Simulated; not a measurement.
# C₃H₆ClFO: one molecule under many settings, part 2 of 2

Gaussian basis; the settings change from run to run. Earlier steps stand in the parts before.

## (7) RPA/def2-TZVP

Set apart from the defaults: charge -1, multiplicity 2, atoms shaken by 0.08 Å.

in.yaml

```yaml
crystal:
  periodic: [false, false, false]
  atoms:
    - {symbol: C, position_ang: [-1.385509, -0.427977, -0.899983]}
    - {symbol: C, position_ang: [-0.286678, -0.396747, 0.052969]}
    - {symbol: Cl, position_ang: [-0.995005, -0.278877, 1.920014]}
    - {symbol: O, position_ang: [0.399630, 0.813266, -0.106329]}
    - {symbol: C, position_ang: [1.778247, 0.869140, 0.469981]}
    - {symbol: F, position_ang: [2.525159, -0.090743, -0.237522]}
    - {symbol: H, position_ang: [-2.091209, 0.476246, -0.434959]}
    - {symbol: H, position_ang: [-2.232099, -1.339424, -0.531804]}
    - {symbol: H, position_ang: [-1.251023, -0.347814, -1.789240]}
    - {symbol: H, position_ang: [0.286637, -1.354063, 0.081959]}
    - {symbol: H, position_ang: [2.009604, 1.868364, 0.243082]}
    - {symbol: H, position_ang: [1.608545, 0.614627, 1.466409]}
basis:
  gaussian: {orbitals: def2-TZVP}
total_charge: -1
magnetization: {spin_polarized: true, initial_magnetization: 1}
hamiltonian: {xc: {name: HF}}
correlation: {method: rpa}
```

Launch:

```console
dft run in.yaml --threads 4 --pin off --events-out ev --progress --plain --max-ram 10444MiB
```

Log:

```text
Functional definition: HF
  name "HF"
  cite "Fock, Z. Phys. 61, 126 (1930) doi:10.1007/BF01340294"
  parent pbe
  exchange = exact_x
  correlation = 0
1534 factors; integrals over basis functions are off by at most 1.1e-3 eV
mean field evaluation 1: about -20427.2869 eV, gradient 2.5e1 eV
mean field evaluation 2: about -20427.2985 eV, gradient 2.5e1 eV
mean field evaluation 4: about -20431.1144 eV, gradient 3.2e0 eV
mean field evaluation 8: about -20431.4393 eV, gradient 2.9e-1 eV
mean field evaluation 16: about -20429.2337 eV, gradient 1.8e0 eV
mean field -20431.44177994 eV, -750.8416364842 hartree, gradient 2.3e-6 eV, S^2 0.766489; 3 other end points of the search recorded, 0 dependent functions left out
10 core orbitals not correlated: weight in the atoms' cores, before any rotation towards them, 1.000 or more for the frozen orbitals, at most 0.000 for the correlated occupied ones
reference -20431.44177994 eV, -750.8416364842 hartree; 20, 19 occupied and 198, 199 virtual orbitals, 1534 factors
Total energy: -20469.35494924 eV, -752.2349197574 hartree
```

Run time: 6 s. Hardware: 4 threads of Intel Xeon 6975P-C, shared host; peak memory 0.74 GiB.

⟨S²⟩ 0.766.

## (8) B3LYP/6-31G*

Set apart from the defaults: a point charge of 0.50 e beside it.

in.yaml

```yaml
crystal:
  periodic: [false, false, false]
  atoms:
    - {symbol: C, position_ang: [-1.553445, -0.426606, -0.774746]}
    - {symbol: C, position_ang: [-0.352871, -0.400825, 0.123441]}
    - {symbol: Cl, position_ang: [-0.885659, -0.403637, 1.861563]}
    - {symbol: O, position_ang: [0.388635, 0.738778, -0.158232]}
    - {symbol: C, position_ang: [1.640500, 0.795198, 0.414893]}
    - {symbol: F, position_ang: [2.472606, -0.145582, -0.148093]}
    - {symbol: H, position_ang: [-2.150559, 0.473331, -0.624949]}
    - {symbol: H, position_ang: [-2.165693, -1.302061, -0.562988]}
    - {symbol: H, position_ang: [-1.219486, -0.462845, -1.813852]}
    - {symbol: H, position_ang: [0.259507, -1.298945, 0.032289]}
    - {symbol: H, position_ang: [2.042853, 1.783917, 0.194696]}
    - {symbol: H, position_ang: [1.600511, 0.594277, 1.489876]}
basis:
  gaussian: {orbitals: "6-31G*", point_charges: [{charge: 0.50, position_ang: [6.516, -0.909, 0.915]}]}
hamiltonian: {xc: {name: B3LYP}}
```

Launched as before.

Log (excerpt; [...] marks lines left out):

```text
Functional definition: B3LYP
  name "B3LYP"
  cite "Stephens, Devlin, Chabalowski & Frisch, J. Phys. Chem. 98, 11623 (1994) doi:10.1021/j100096a001"
  cite "Becke, Phys. Rev. A 38, 3098 (1988) doi:10.1103/PhysRevA.38.3098"
  cite "Lee, Yang & Parr, Phys. Rev. B 37, 785 (1988) doi:10.1103/PhysRevB.37.785"
  cite "Vosko, Wilk & Nusair, Can. J. Phys. 58, 1200 (1980) doi:10.1139/p80-159"
[...]
1044 factors; integrals over basis functions are off by at most 9.5e-4 eV
[...]
mean field -20495.24261756 eV, -753.1862740208 hartree, gradient 3.5e-5 eV, S^2 0.000000; 0 other end points of the search recorded, 0 dependent functions left out
reference -20495.24281609 eV, -753.1862813168 hartree; 29, 29 occupied and 77, 77 virtual orbitals, 1044 factors
Total energy: -20495.24281609 eV, -753.1862813168 hartree
```

Run time: 0.7 s. Hardware: 4 threads of Intel Xeon 6975P-C, shared host.

## (9) wB97X-V/def2-TZVP

Options: the search for lower states set to full.

in.yaml: that of step 8 with these lines changed.

```diff
@@ -16,3 +16,4 @@
 basis:
-  gaussian: {orbitals: "6-31G*", point_charges: [{charge: 0.50, position_ang: [6.516, -0.909, 0.915]}]}
-hamiltonian: {xc: {name: B3LYP}}
+  gaussian: {orbitals: def2-TZVP}
+hamiltonian: {xc: {name: wB97X-V}}
+scf: {lower_state_search: full}
```

The command is unchanged.

Log (excerpt; [...] marks lines left out):

```text
Functional definition: wB97X-V
  name "wB97X-V"
  cite "Mardirossian & Head-Gordon, Phys. Chem. Chem. Phys. 16, 9904 (2014) doi:10.1039/C3CP54374A"
  cite "Becke, J. Chem. Phys. 107, 8554 (1997) doi:10.1063/1.475007"
  cite "Vydrov & Van Voorhis, J. Chem. Phys. 133, 244103 (2010) doi:10.1063/1.3521275"
[...]
      + integral(e_c_pw_opposite_spin*poly(b97_u_opposite, cos0, cos1)) + vv10(b, c)
1374 factors; their error is unknown
337 factors; integrals over basis functions are off by at most 1.1e-5 eV
[...]
mean field -20494.86859322 eV, -753.1725288799 hartree, gradient 3.3e-5 eV, S^2 0.000000; 0 other end points of the search recorded, 0 dependent functions left out
reference -20494.86859131 eV, -753.1725288097 hartree; 29, 29 occupied and 199, 199 virtual orbitals, 1374 factors
Total energy: -20494.86859131 eV, -753.1725288097 hartree
```

Run time: 3.6 s. Hardware: 4 threads of Intel Xeon 6975P-C, shared host; peak memory 0.61 GiB.

## (10) BLYP/aug-cc-pVDZ

Options: D3(BJ) dispersion, relativity set to scalar.

in.yaml: that of step 9 with these lines changed.

```diff
@@ -16,4 +16,4 @@
 basis:
-  gaussian: {orbitals: def2-TZVP}
-hamiltonian: {xc: {name: wB97X-V}}
-scf: {lower_state_search: full}
+  gaussian: {orbitals: aug-cc-pVDZ}
+hamiltonian: {xc: {name: BLYP}, dispersion: d3bj, pseudopotentials: {relativity: scalar}}
+output: {forces: true}
```

Same command.

Log (excerpt; [...] marks lines left out):

```text
Functional definition: BLYP
  name "BLYP"
  cite "Becke, Phys. Rev. A 38, 3098 (1988) doi:10.1103/PhysRevA.38.3098"
  cite "Lee, Yang & Parr, Phys. Rev. B 37, 785 (1988) doi:10.1103/PhysRevB.37.785"
[...]
1766 factors; their error is unknown
[...]
mean field -20532.55933913 eV, -754.5576382444 hartree, gradient 2.9e-5 eV, S^2 0.000000; 0 other end points of the search recorded, 0 dependent functions left out
[...]
reference -20532.55979793 eV, -754.5576551049 hartree; 29, 29 occupied and 167, 167 virtual orbitals, 1766 factors
Total energy: -20533.07891505 eV, -754.5767323073 hartree
Relativity: scalar
Atom 0 at    -1.553445    -0.426606    -0.774746 Å, force    -0.163543    -0.006674    -0.165566 eV/Å
Atom 1 at    -0.352871    -0.400825     0.123441 Å, force    -0.097509    -0.515797    -0.386501 eV/Å
Atom 2 at    -0.885659    -0.403637     1.861563 Å, force    -0.344377    -0.040481     1.127113 eV/Å
Atom 3 at     0.388635     0.738778    -0.158232 Å, force    -0.397825     0.820445    -0.653459 eV/Å
Atom 4 at     1.640500     0.795198     0.414893 Å, force    -0.009513     0.773863     0.695390 eV/Å
Atom 5 at     2.472606    -0.145582    -0.148093 Å, force     0.979829    -1.028913    -0.599644 eV/Å
Atom 6 at    -2.150559     0.473331    -0.624949 Å, force    -0.247425     0.351229     0.046891 eV/Å
Atom 7 at    -2.165693    -1.302061    -0.562988 Å, force    -0.242535    -0.344925     0.070882 eV/Å
Atom 8 at    -1.219486    -0.462845    -1.813852 Å, force     0.118811    -0.020968    -0.413399 eV/Å
Atom 9 at     0.259507    -1.298945     0.032289 Å, force     0.234182    -0.331750    -0.045304 eV/Å
Atom 10 at     2.042853     1.783917     0.194696 Å, force     0.162400     0.414233    -0.094793 eV/Å
Atom 11 at     1.600511     0.594277     1.489876 Å, force     0.007505    -0.070263     0.418391 eV/Å
Dipole moment:    -0.055343     0.054643    -0.161743 e Å
```

Run time: 1.6 s. Hardware: 4 threads of Intel Xeon 6975P-C, shared host.

Largest force 1.542 eV/Å, dipole 0.86 D.

## (11) The runs in one table

| level | charge | multiplicity | geometry | functions | energy (eV) | time |
| --- | --- | --- | --- | --- | --- | --- |
| B97/6-31G* | 0 | 1 | shaken | 106 | -20490.027 | 1.1 s |
| RPA/ANO-RCC-VTZP | 0 | 3 | relaxed | 268 | -20527.000 | 36 s |
| CAM-B3LYP/cc-pVTZ | 0 | 1 | relaxed | 268 | -20496.381 | 3 s |
| wB97X-V/6-31++G** | 0 | 1 | relaxed | 154 | -20491.257 | 3.8 s |
| revPBE0/6-31G* | 0 | 1 | shaken, point charge | 106 | -20484.375 | 0.9 s |
| RPA/def2-TZVP | -1 | 2 | shaken | 228 | -20469.355 | 6 s |
| B3LYP/6-31G* | 0 | 1 | relaxed, point charge | 106 | -20495.243 | 0.7 s |
| wB97X-V/def2-TZVP | 0 | 1 | relaxed | 228 | -20494.869 | 3.6 s |
| BLYP/aug-cc-pVDZ | 0 | 1 | relaxed | 196 | -20533.079 | 1.6 s |

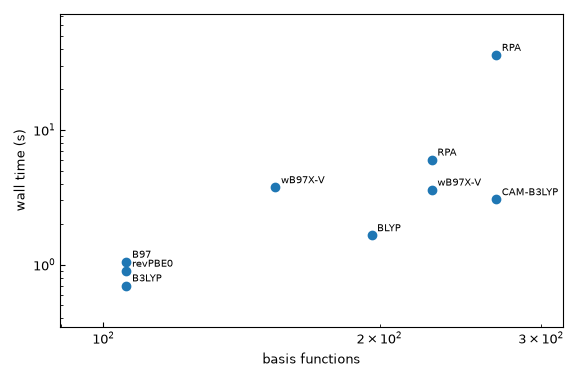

Wall time against the number of basis functions (shared host).

## (12) What came out

What follows sums up all 2 parts.

| quantity | value |
| --- | --- |
| runs | 9 |
| quickest | B3LYP/6-31G*, 0.7 s |
| slowest | RPA/ANO-RCC-VTZP, 36 s |
| spread of total energies, same state and geometry | 41.8 eV |
| dipole, same state and geometry | 0.81 to 0.86 D |

In words: Run time spans a factor of 51, from B3LYP/6-31G* to RPA/ANO-RCC-VTZP. The jobs differ in tasks and options as well as level. The totals spread over 42 eV; they can't be compared across methods or bases. Some of these runs are scalar-relativistic and others not, which shifts the totals of all-electron atoms past neon by several eV an atom and more; core potentials, where a basis has them, take the core out of the total altogether. At the PBE0-D4/def2-TZVP geometry and in the same state, the sound runs without point charges leave forces up to 1.54 eV/Å (BLYP/aug-cc-pVDZ). At that geometry and state the dipole changes by 7 % between the lowest and highest value.
